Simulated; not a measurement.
# Ta3N: a frozen normal mode

Aim: for Ta3N, trace the energy along mode 9.

Program: an electronic-structure code. Level of theory: DFT PBEsol, scalar-relativistic, plane waves, PAW. These are calculated values, not measurements.

3 further runs of the same task are left out: 1 that didn't finish, 2 set aside as unsound or not needed. Runs told in other sessions of the task aren't counted.

## (1) The structure to begin with

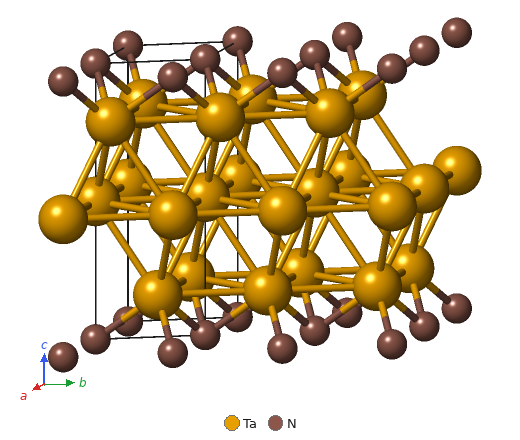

The starting structure, seen slightly off an axis (tantalum amber, nitrogen brown). 2×3×1 cells are drawn. Atoms on the faces are drawn again on the opposite ones.

Structure file:

```xyz
4
Lattice="3.0005 0.0000 0.0000 -1.5003 2.5985 0.0000 0.0000 0.0000 7.4499" Properties=species:S:1:pos:R:3 pbc="T T T"
Ta    0.0000    0.0000    3.7250
Ta    0.0000    1.7323    1.2858
Ta    1.5003    0.8662    6.1642
N     0.0000    0.0000    0.0000
```

It goes back to an entry of the Materials Project, which need not be the stable form.

It is the result of an earlier relaxation at this level (volume 14.52 Å³/atom; gap on the mesh: none (metal)).

## (2) The reference cell

Reference values: F = -29800.1794 eV; pressure 0.01 GPa; largest force 0.002 eV/Å; gap on the mesh none (metal). It was computed beforehand with the settings of the runs below.

## (3) The scan: a frozen normal mode

Mode 9 of the phonon run on this cell, counted from the lowest, is frozen in: each atom moves by x times its row below, so x is the largest displacement.

```
atom     ux     uy      uz
 Ta1  0.000  0.000   1.000
 Ta2  0.000  0.000  -0.484
 Ta3  0.000  0.000  -0.484
  N4  0.000  0.000  -0.413
```

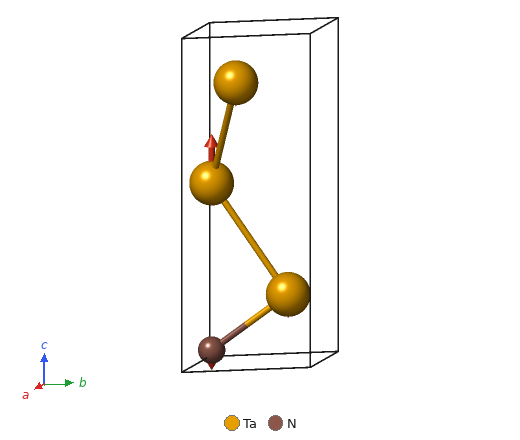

The mode's pattern as arrows, enlarged. Each atom of the cell is drawn once.

## (4) At x = -0.300 Å

The input, input.yaml:

```yaml
crystal:
  lattice:
    - [3.0005045844, 0.0, 0.0]
    - [-1.5002522922, 2.5985131942, 0.0]
    - [0.0, 0.0, 7.4499251172]
  atoms:
    - { symbol: Ta, position: [0.0, 0.0, 0.4597311389] }
    - { symbol: Ta, position: [0.3333333333, 0.6666666667, 0.1920760351] }
    - { symbol: Ta, position: [0.6666666667, 0.3333333333, 0.8469040583] }
    - { symbol: "N", position: [0.0, 0.0, 0.016648804] }
basis:
  ecutwfc: 420
kpoints:
  mp_grid: { grid: [18, 18, 8] }
hamiltonian:
  xc: pbesol
scf:
  occupations: { method: gaussian, width: 0.15 }
output:
  forces: true
  stress: true
  eigenvalues: true
```

Run with:

```sh
$ dft run input.yaml --threads 2 --pin off --max-ram 5120MiB --backend cpu --events-out ev --progress --plain --runs-dir out
```

Output, cut to the lines that bear on the results:

```text
Warning: RAYON_NUM_THREADS=2 ignored (pool sized by the plan → 2); use --threads N
[...]
Pseudopotentials: kind: paw
Pseudopotential: Ta, paw, valence charge 13, recommended cutoff 420 eV (normal), Ta.paw
Pseudopotential: N, paw, valence charge 5, recommended cutoff 420 eV (normal), N.paw
Functional definition: PBEsol
[...]
Crystal: 4 atoms, lattice volume = 58.086 Å³
Basis set: ecut = 420 eV, 1093 PW (Γ), exchange–correlation on 48×48×100 points (8 copies of the dense FFT grid, shifted against one another)
Bands: 27, of which v1, the nominal top of the filled ones, is band 22 counted from 1 (21 counted from 0)
Symmetry: 6 space group operations
Space group: P3m1 (ITA 156), of the structure as read, at distance tolerance 3.9e-5 Å
k-points: 266 of 2592 (time reversal used)
[...]
SCF iter   1: F=—  HF=-29798.789399 eV  |F-HF|=—  |Δ(HF+E_count)|=         —  Δρ=9.86e-3  dr2=6.32e-2  ethr=1.77e-3  ⟨swp⟩=5.0  Hψ=29994  notcnv=0
[...]
SCF iter   6: F=-29798.778551 eV  HF=-29798.778551 eV  |F-HF|=1.15e-8  |Δ(HF+E_count)|=   1.16e-8  Δρ=5.09e-6  dr2=1.95e-8  ethr=2.27e-10  ⟨swp⟩=6.5  Hψ=32541  notcnv=0
[...]
SCF converged after 6 iterations
Free energy (F): -29798.778551 eV
[...]
E sigma→0 (E₀):  -29798.758088 eV
Entropy (-TS):   -0.040927 eV (-10.232 meV/atom)
Fermi energy:    19.313818 eV
[...]
--- Forces (eV/Å), atoms counted from 1 ---
  atom   1  Ta     0.00000000    -0.00000000     5.88211102
  atom   2  Ta    -0.00000000     0.00000000    -3.48158299
  atom   3  Ta    -0.00000000    -0.00000000    -1.53541552
  atom   4  N     -0.00000000     0.00000000    -0.86512250
[...]
--- Stress (GPa, compression-positive) ---
       11.419324       0.000000       0.000000
        0.000000      11.419324       0.000000
        0.000000       0.000000      12.101152
  P = ⅓ Tr σ = 11.6466 GPa (116.466 kbar)
--- Band table (eV; the first three rows and the last of 266) ---
  k-point 0: bands = ["-49.0102", "-48.5615", "-48.0814", "-15.9059", "-15.5605", "-15.1619", "-15.1619", "-14.8683", "-14.8683", "-14.3358", "-14.2397", "-14.2397", "2.0987", "10.5008", "12.6637", "13.6353", "13.6353", "15.4207", "17.6800", "18.4489", "18.4489", "19.0764", "19.0764", [...]
[...]
```

Wall time 15 s (2 threads of Intel Xeon at 2.70GHz, shared host); peak memory 0.59 GiB.

## (5) Point x = 0.225 Å

The input, input.yaml:

```yaml
crystal:
  lattice:
    - [3.0005045844, 0.0, 0.0]
    - [-1.5002522922, 2.5985131942, 0.0]
    - [0.0, 0.0, 7.4499251172]
  atoms:
    - { symbol: Ta, position: [0.0, 0.0, 0.5302016459] }
    - { symbol: Ta, position: [0.3333333333, 0.6666666667, 0.1579684534] }
    - { symbol: Ta, position: [0.6666666667, 0.3333333333, 0.8127964766] }
    - { symbol: "N", position: [0.0, 0.0, -0.012486603] }
basis:
  ecutwfc: 420
kpoints:
  mp_grid: { grid: [18, 18, 8] }
hamiltonian:
  xc: pbesol
scf:
  occupations: { method: gaussian, width: 0.15 }
output:
  forces: true
  stress: true
  eigenvalues: true
```

Run with:

```sh
$ dft run input.yaml --threads 2 --pin off --max-ram 5120MiB --backend cpu --events-out ev --progress --plain --runs-dir out
```

Output, cut to the lines that bear on the results:

```text
[...]
SCF converged after 6 iterations
Free energy (F): -29799.361798 eV
[...]
E sigma→0 (E₀):  -29799.342279 eV
Entropy (-TS):   -0.039037 eV (-9.759 meV/atom)
Fermi energy:    19.348682 eV
[...]
--- Forces (eV/Å), atoms counted from 1 ---
  atom   1  Ta    -0.00000000     0.00000000    -4.67827218
  atom   2  Ta     0.00000000     0.00000000     1.46267771
  atom   3  Ta     0.00000000    -0.00000000     2.76268556
  atom   4  N      0.00000000    -0.00000000     0.45302999
[...]
--- Stress (GPa, compression-positive) ---
        6.615841       0.000000       0.000000
       -0.000000       6.615841      -0.000000
        0.000000      -0.000000       7.177011
  P = ⅓ Tr σ = 6.8029 GPa (68.029 kbar)
--- Band table (eV; the first three rows and the last of 266) ---
  k-point 0: bands = ["-48.9276", "-48.6560", "-48.1598", "-15.8384", "-15.4903", "-15.0929", "-15.0929", "-14.9240", "-14.9240", "-14.4478", "-14.3092", "-14.3092", "2.1361", "10.5554", "12.6094", "13.6793", "13.6793", "15.5614", "17.7651", "18.6171", "18.6171", "19.3005", "19.3005", [...]
[...]
```

Wall time 12 s (2 threads of Intel Xeon at 2.70GHz, shared host); peak memory 0.59 GiB.

## (6) Point x = -0.150 Å

The input, input.yaml:

```yaml
crystal:
  lattice:
    - [3.0005045844, 0.0, 0.0]
    - [-1.5002522922, 2.5985131942, 0.0]
    - [0.0, 0.0, 7.4499251172]
  atoms:
    - { symbol: Ta, position: [0.0, 0.0, 0.4798655694] }
    - { symbol: Ta, position: [0.3333333333, 0.6666666667, 0.1823310117] }
    - { symbol: Ta, position: [0.6666666667, 0.3333333333, 0.8371590349] }
    - { symbol: "N", position: [0.0, 0.0, 0.008324402] }
basis:
  ecutwfc: 420
kpoints:
  mp_grid: { grid: [18, 18, 8] }
hamiltonian:
  xc: pbesol
scf:
  occupations: { method: gaussian, width: 0.15 }
output:
  forces: true
  stress: true
  eigenvalues: true
```

Run with:

```sh
$ dft run input.yaml --threads 2 --pin off --max-ram 5120MiB --backend cpu --events-out ev --progress --plain --runs-dir out
```

Output, cut to the lines that bear on the results:

```text
Warning: RAYON_NUM_THREADS=2 ignored (pool sized by the plan → 2); use --threads N
[...]
[... 4 set-up lines as earlier in the session ...]
[...]
Crystal: 4 atoms, lattice volume = 58.086 Å³
Basis set: ecut = 420 eV, 1093 PW (Γ), exchange–correlation on 48×48×100 points (8 copies of the dense FFT grid, shifted against one another)
Bands: 27, of which v1, the nominal top of the filled ones, is band 22 counted from 1 (21 counted from 0)
[... 2 set-up lines as earlier in the session ...]
k-points: 266 of 2592 (time reversal used)
[...]
SCF iter   1: F=—  HF=-29799.820442 eV  |F-HF|=—  |Δ(HF+E_count)|=         —  Δρ=9.71e-3  dr2=1.04e-1  ethr=1.77e-3  ⟨swp⟩=5.0  Hψ=29590  notcnv=0
[...]
SCF iter   6: F=-29799.806913 eV  HF=-29799.806913 eV  |F-HF|=5.89e-8  |Δ(HF+E_count)|=   1.13e-7  Δρ=7.30e-6  dr2=7.62e-8  ethr=2.27e-10  ⟨swp⟩=6.7  Hψ=32356  notcnv=0
[...]
SCF converged after 6 iterations
Free energy (F): -29799.806913 eV
[...]
E sigma→0 (E₀):  -29799.788885 eV
Entropy (-TS):   -0.036057 eV (-9.014 meV/atom)
Fermi energy:    19.352444 eV
[...]
--- Forces (eV/Å), atoms counted from 1 ---
  atom   1  Ta     0.00000000    -0.00000000     3.29859365
  atom   2  Ta    -0.00000000     0.00000000    -1.90910905
  atom   3  Ta    -0.00000000    -0.00000000    -1.20506234
  atom   4  N      0.00000000     0.00000000    -0.18452451
[...]
--- Stress (GPa, compression-positive) ---
        2.847780       0.000000       0.000000
        0.000000       2.847780      -0.000000
        0.000000      -0.000000       3.623464
  P = ⅓ Tr σ = 3.1063 GPa (31.063 kbar)
--- Band table (eV; the first three rows and the last of 266) ---
[... band rows left out ...]
[...]
```

It took 11 s on 2 threads of Intel Xeon at 2.70GHz, shared host; peak memory 0.59 GiB.

## (7) x = 0.075 Å

The input, input.yaml:

```yaml
crystal:
  lattice:
    - [3.0005045844, 0.0, 0.0]
    - [-1.5002522922, 2.5985131942, 0.0]
    - [0.0, 0.0, 7.4499251172]
  atoms:
    - { symbol: Ta, position: [0.0, 0.0, 0.5100672153] }
    - { symbol: Ta, position: [0.3333333333, 0.6666666667, 0.1677134767] }
    - { symbol: Ta, position: [0.6666666667, 0.3333333333, 0.8225414999] }
    - { symbol: "N", position: [0.0, 0.0, -0.004162201] }
basis:
  ecutwfc: 420
kpoints:
  mp_grid: { grid: [18, 18, 8] }
hamiltonian:
  xc: pbesol
scf:
  occupations: { method: gaussian, width: 0.15 }
output:
  forces: true
  stress: true
  eigenvalues: true
```

Run with:

```sh
$ dft run input.yaml --threads 2 --pin off --max-ram 5120MiB --backend cpu --events-out ev --progress --plain --runs-dir out
```

Output, cut to the lines that bear on the results:

```text
[...]
SCF converged after 8 iterations
Free energy (F): -29800.085182 eV
[...]
E sigma→0 (E₀):  -29800.067058 eV
Entropy (-TS):   -0.036248 eV (-9.062 meV/atom)
Fermi energy:    19.349555 eV
[...]
--- Forces (eV/Å), atoms counted from 1 ---
  atom   1  Ta    -0.00000000     0.00000000    -1.68927261
  atom   2  Ta     0.00000000     0.00000000     0.71550922
  atom   3  Ta    -0.00000000    -0.00000000     0.91155534
  atom   4  N     -0.00000000    -0.00000000     0.06228090
[...]
--- Stress (GPa, compression-positive) ---
        0.651633       0.000000       0.000000
        0.000000       0.651633      -0.000000
        0.000000      -0.000000       1.060846
  P = ⅓ Tr σ = 0.7880 GPa (7.880 kbar)
--- Band table (eV; the first three rows and the last of 266) ---
  k-point 0: bands = ["-48.8315", "-48.7576", "-48.2173", "-15.7509", "-15.4033", "-15.0270", "-15.0270", "-14.9784", "-14.9784", "-14.5457", "-14.3542", "-14.3542", "2.1357", "10.6048", "12.5602", "13.6892", "13.6892", "15.7427", "17.9389", "18.8010", "18.8010", "19.0681", "19.5994", [...]
[...]
```

Wall time 17 s (2 threads of Intel Xeon at 2.70GHz, shared host); peak memory 0.59 GiB.

## (8) At x = 0.263 Å

The input, input.yaml:

```yaml
crystal:
  lattice:
    - [3.0005045844, 0.0, 0.0]
    - [-1.5002522922, 2.5985131942, 0.0]
    - [0.0, 0.0, 7.4499251172]
  atoms:
    - { symbol: Ta, position: [0.0, 0.0, 0.5352352535] }
    - { symbol: Ta, position: [0.3333333333, 0.6666666667, 0.1555321976] }
    - { symbol: Ta, position: [0.6666666667, 0.3333333333, 0.8103602208] }
    - { symbol: "N", position: [0.0, 0.0, -0.0145677035] }
basis:
  ecutwfc: 420
kpoints:
  mp_grid: { grid: [18, 18, 8] }
hamiltonian:
  xc: pbesol
scf:
  occupations: { method: gaussian, width: 0.15 }
output:
  forces: true
  stress: true
  eigenvalues: true
```

Run with:

```sh
$ dft run input.yaml --threads 2 --pin off --max-ram 5120MiB --backend cpu --events-out ev --progress --plain --runs-dir out
```

Output, cut to the lines that bear on the results:

```text
[...]
SCF converged after 6 iterations
Free energy (F): -29799.086380 eV
[...]
E sigma→0 (E₀):  -29799.066029 eV
Entropy (-TS):   -0.040702 eV (-10.176 meV/atom)
Fermi energy:    19.336728 eV
[...]
--- Forces (eV/Å), atoms counted from 1 ---
  atom   1  Ta    -0.00000000     0.00000000    -5.26652403
  atom   2  Ta     0.00000000     0.00000000     1.50978045
  atom   3  Ta     0.00000000    -0.00000000     3.10239634
  atom   4  N      0.00000000    -0.00000000     0.65444609
[...]
--- Stress (GPa, compression-positive) ---
        8.953405       0.000000       0.000000
        0.000000       8.953405       0.000000
        0.000000       0.000000       9.343410
  P = ⅓ Tr σ = 9.0834 GPa (90.834 kbar)
--- Band table (eV; the first three rows and the last of 266) ---
  k-point 0: bands = ["-48.9658", "-48.6121", "-48.1245", "-15.8702", "-15.5236", "-15.1242", "-15.1242", "-14.8979", "-14.8979", "-14.3976", "-14.2777", "-14.2777", "2.1203", "10.5297", "12.6347", "13.6606", "13.6606", "15.4942", "17.7215", "18.5391", "18.5391", "19.1941", "19.1941", [...]
[...]
```

Run time: 17 s. Hardware: 2 threads of Intel Xeon at 2.70GHz, shared host; peak memory 0.59 GiB.

## (9) Point x = 0.188 Å

The input, input.yaml:

```yaml
crystal:
  lattice:
    - [3.0005045844, 0.0, 0.0]
    - [-1.5002522922, 2.5985131942, 0.0]
    - [0.0, 0.0, 7.4499251172]
  atoms:
    - { symbol: Ta, position: [0.0, 0.0, 0.5251680382] }
    - { symbol: Ta, position: [0.3333333333, 0.6666666667, 0.1604047092] }
    - { symbol: Ta, position: [0.6666666667, 0.3333333333, 0.8152327324] }
    - { symbol: "N", position: [0.0, 0.0, -0.0104055025] }
basis:
  ecutwfc: 420
kpoints:
  mp_grid: { grid: [18, 18, 8] }
hamiltonian:
  xc: pbesol
scf:
  occupations: { method: gaussian, width: 0.15 }
output:
  forces: true
  stress: true
  eigenvalues: true
  write_density: true
  write_potential: true
  elf: true
  volumetric_format: npy
```

Run with:

```sh
$ dft run input.yaml --threads 2 --pin off --max-ram 5120MiB --backend cpu --events-out ev --progress --plain --runs-dir out
```

Output, cut to the lines that bear on the results:

```text
Warning: RAYON_NUM_THREADS=2 ignored (pool sized by the plan → 2); use --threads N
[...]
[... 4 set-up lines as earlier in the session ...]
[...]
Crystal: 4 atoms, lattice volume = 58.086 Å³
Basis set: ecut = 420 eV, 1093 PW (Γ), exchange–correlation on 48×48×100 points (8 copies of the dense FFT grid, shifted against one another)
Bands: 27, of which v1, the nominal top of the filled ones, is band 22 counted from 1 (21 counted from 0)
[... 2 set-up lines as earlier in the session ...]
k-points: 266 of 2592 (time reversal used)
[...]
SCF iter   1: F=—  HF=-29799.616525 eV  |F-HF|=—  |Δ(HF+E_count)|=         —  Δρ=9.58e-3  dr2=1.07e-1  ethr=1.77e-3  ⟨swp⟩=4.9  Hψ=29739  notcnv=0
[...]
SCF iter   6: F=-29799.603386 eV  HF=-29799.603387 eV  |F-HF|=4.33e-8  |Δ(HF+E_count)|=   6.50e-8  Δρ=7.26e-6  dr2=5.96e-8  ethr=2.27e-10  ⟨swp⟩=10.7  Hψ=52463  notcnv=0
[...]
SCF converged after 6 iterations
Free energy (F): -29799.603386 eV
[...]
E sigma→0 (E₀):  -29799.584823 eV
Entropy (-TS):   -0.037127 eV (-9.282 meV/atom)
Fermi energy:    19.353537 eV
[...]
--- Forces (eV/Å), atoms counted from 1 ---
  atom   1  Ta    -0.00000000     0.00000000    -4.02626891
  atom   2  Ta     0.00000000     0.00000000     1.36366973
  atom   3  Ta     0.00000000    -0.00000000     2.36504231
  atom   4  N      0.00000000    -0.00000000     0.29767540
[...]
--- Stress (GPa, compression-positive) ---
        4.554243       0.000000       0.000000
        0.000000       4.554243       0.000000
        0.000000      -0.000000       5.293767
  P = ⅓ Tr σ = 4.8008 GPa (48.008 kbar)
--- Band table (eV; the first three rows and the last of 266) ---
[... band rows left out ...]
[...]
```

It took 20 s on 2 threads of Intel Xeon at 2.70GHz, shared host; peak memory 0.6 GiB.

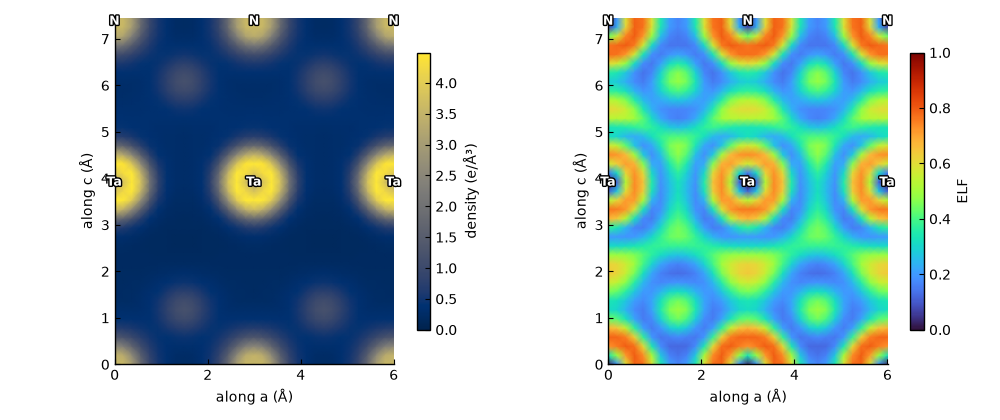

Density (left) and ELF (right) in a lattice plane of the grid's cell (edges 3.00 and 7.45 Å, at 0.000 of the third edge), which holds Ta and N. Only atoms in the plane are labelled. Both are smooth fields of the valence electrons: close to the nuclei they are not physical.

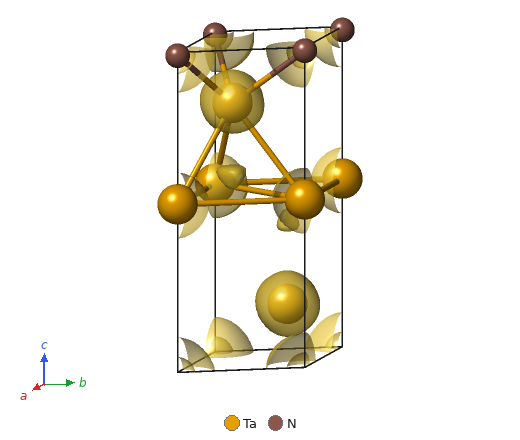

Surface of ELF = 0.65, drawn in one cell.

Outside the cores ELF peaks at 0.80 in the shell around N, 0.7 Å from N; 0.71 between the atoms, 1.7 Å from Ta; 0.60 beside Ta, off the lines to its neighbours, 1.6 Å from Ta.

## (10) At x = 0.113 Å

The input, input.yaml:

```yaml
crystal:
  lattice:
    - [3.0005045844, 0.0, 0.0]
    - [-1.5002522922, 2.5985131942, 0.0]
    - [0.0, 0.0, 7.4499251172]
  atoms:
    - { symbol: Ta, position: [0.0, 0.0, 0.5151008229] }
    - { symbol: Ta, position: [0.3333333333, 0.6666666667, 0.1652772209] }
    - { symbol: Ta, position: [0.6666666667, 0.3333333333, 0.8201052441] }
    - { symbol: "N", position: [0.0, 0.0, -0.0062433015] }
basis:
  ecutwfc: 420
kpoints:
  mp_grid: { grid: [18, 18, 8] }
hamiltonian:
  xc: pbesol
scf:
  occupations: { method: gaussian, width: 0.15 }
output:
  forces: true
  stress: true
  eigenvalues: true
```

Run with:

```sh
$ dft run input.yaml --threads 2 --pin off --max-ram 5120MiB --backend cpu --events-out ev --progress --plain --runs-dir out
```

Output, cut to the lines that bear on the results:

```text
[...]
SCF converged after 6 iterations
Free energy (F): -29799.968408 eV
[...]
E sigma→0 (E₀):  -29799.950406 eV
Entropy (-TS):   -0.036004 eV (-9.001 meV/atom)
Fermi energy:    19.350360 eV
[...]
--- Forces (eV/Å), atoms counted from 1 ---
  atom   1  Ta    -0.00000000     0.00000000    -2.51119594
  atom   2  Ta     0.00000000     0.00000000     0.98775135
  atom   3  Ta     0.00000000    -0.00000000     1.41315943
  atom   4  N     -0.00000000    -0.00000000     0.11036763
[...]
--- Stress (GPa, compression-positive) ---
        1.549110       0.000000       0.000000
        0.000000       1.549110      -0.000000
        0.000000      -0.000000       2.178592
  P = ⅓ Tr σ = 1.7589 GPa (17.589 kbar)
--- Band table (eV; the first three rows and the last of 266) ---
  k-point 0: bands = ["-48.8486", "-48.7391", "-48.2115", "-15.7650", "-15.4172", "-15.0358", "-15.0358", "-14.9696", "-14.9696", "-14.5326", "-14.3508", "-14.3508", "2.1399", "10.5991", "12.5660", "13.6916", "13.6916", "15.7132", "17.9002", "18.7742", "18.7742", "19.1686", "19.5488", [...]
[...]
```

It took 16 s on 2 threads of Intel Xeon at 2.70GHz, shared host; peak memory 0.59 GiB.

## (11) Variant: xc revpbe, eigensolver.kind davidson, ecutwfc left out

Edit input.yaml of step 10 so:

```diff
@@ -10,4 +10,2 @@
     - { symbol: "N", position: [0.0, 0.0, -0.0062433015] }
-basis:
-  ecutwfc: 420
 kpoints:
@@ -15,8 +13,9 @@
 hamiltonian:
-  xc: pbesol
+  xc: revpbe
 scf:
   occupations: { method: gaussian, width: 0.15 }
+  eigensolver: { kind: davidson }
 output:
   forces: true
+  eigenvalues: true
   stress: true
-  eigenvalues: true
```

Run with:

```sh
$ dft run input.yaml --threads 2 --pin off --max-ram 5120MiB --backend cpu --events-out ev --progress --plain --runs-dir out
```

Output, cut to the lines that bear on the results:

```text
Warning: RAYON_NUM_THREADS=2 ignored (pool sized by the plan → 2); use --threads N
[...]
[... 3 set-up lines as earlier in the session ...]
Functional definition: revPBE
[...]
Crystal: 4 atoms, lattice volume = 58.086 Å³
Basis set: ecut = 420 eV, 1093 PW (Γ), exchange–correlation on 48×48×100 points (8 copies of the dense FFT grid, shifted against one another)
Bands: 27, of which v1, the nominal top of the filled ones, is band 22 counted from 1 (21 counted from 0)
[... 2 set-up lines as earlier in the session ...]
k-points: 266 of 2592 (time reversal used)
[...]
SCF iter   1: F=—  HF=-30210.129100 eV  |F-HF|=—  |Δ(HF+E_count)|=         —  Δρ=8.60e-3  dr2=1.06e-1  ethr=1.77e-3  ⟨swp⟩=5.0  Hψ=28857  notcnv=0
[...]
SCF iter   8: F=-30210.120132 eV  HF=-30210.120132 eV  |F-HF|=2.33e-8  |Δ(HF+E_count)|=   1.97e-9  Δρ=4.53e-6  dr2=2.57e-8  ethr=3.41e-10  ⟨swp⟩=3.2  Hψ=14874  notcnv=0
[...]
SCF converged after 8 iterations
Free energy (F): -30210.120132 eV
[...]
E sigma→0 (E₀):  -30210.102251 eV
Entropy (-TS):   -0.035761 eV (-8.940 meV/atom)
Fermi energy:    19.602062 eV
[...]
--- Forces (eV/Å), atoms counted from 1 ---
  atom   1  Ta    -0.00000000     0.00000000    -2.67233362
  atom   2  Ta     0.00000000     0.00000000     1.41716989
  atom   3  Ta     0.00000000    -0.00000000     1.15168289
  atom   4  N     -0.00000000    -0.00000000     0.10346746
[...]
--- Stress (GPa, compression-positive) ---
       12.002440       0.000000       0.000000
        0.000000      12.002440      -0.000000
        0.000000      -0.000000      13.045722
  P = ⅓ Tr σ = 12.3502 GPa (123.502 kbar)
--- Band table (eV; the first three rows and the last of 266) ---
[... band rows left out ...]
[...]
```

Run time: 27 s. Hardware: 2 threads of Intel Xeon at 2.70GHz, shared host; peak memory 0.48 GiB.

```tsv
run	ending	energy change	pressure (GPa)	gap (eV)	force (eV/Å)	cycles	time
step 10	converged	-	1.8	0.00	2.51	6	16 s
variant	converged	not comparable	12.4	0.00	2.67	8	27 s
```

After a change of functional the difference of the totals has no physical meaning; the pressure goes from 1.8 to 12.4 GPa and the largest force goes from 2.51 to 2.67 eV/Å. At this fixed cell a higher pressure means that this functional prefers a larger volume than the reference. Cost: 8 SCF cycles against 6, 27 s against 16 s.

(Part 1 of 2 ends here.)
